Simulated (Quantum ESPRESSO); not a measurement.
# Bands of BaAlGeH along high-symmetry lines

BaAlGeH (space group P3m1, No. 156), a = 4.345 Å and c = 5.216 Å. The bands below were computed with PBEsol and spin–orbit coupling in Quantum ESPRESSO (a plane-wave cutoff of 1578 eV). Dots are the computed points. Zero is the top of the valence band.

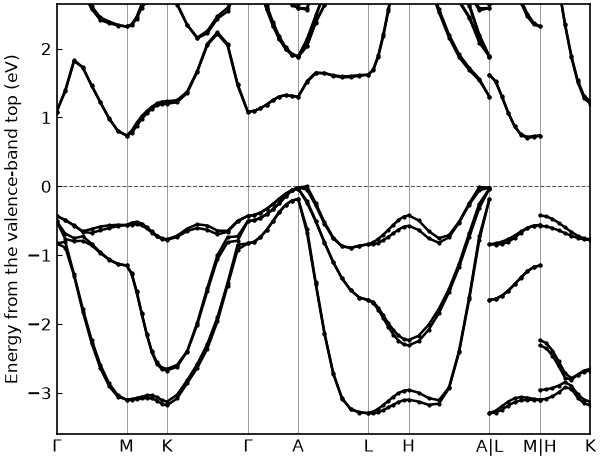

Along this path the valence-band top lies between A and L (about 12 % of the way from A) and the conduction-band bottom between M and L (about 25 % of the way from M). That makes an indirect gap of 0.70 eV. Vertical transitions start at 1.29 eV, between M and L (about 13 % of the way from M). Another maximum, between A and H (about 12 % of the way from A), lies only 11 meV lower. Gaps from PBEsol tend to fall short of measured ones, often by a third or more.

| point | highest filled (eV) | lowest empty (eV) | difference (eV) |
| --- | --- | --- | --- |
| Γ | −0.43 | 1.08 | 1.51 |
| M | −0.56 | 0.74 | 1.30 |
| K | −0.77 | 1.20 | 1.97 |
| A | −0.02 | 1.30 | 1.32 |
| L | −0.84 | 1.62 | 2.46 |
| H | −0.42 | 3.09 | 3.52 |

Some of these levels lie outside the frame of the plot.

Wall times in the study that this comes from, which may hold more runs than are used here (Quantum ESPRESSO's pw.x, PBEsol, spin-orbit, BaAlGeH, 4 atoms, cutoff 116 Ry), all on 4 MPI ranks of Arm Neoverse V1, shared host:

| run | k-mesh | wall time |
| --- | --- | --- |
| SCF | 6×6×4 | 2.5 min |
| bands at fixed density | – | 2.2 min |

Each time is that of one step. Some steps read the files of earlier runs, which need not all be listed here.

[This study's Quantum ESPRESSO runs used version 7.5.]
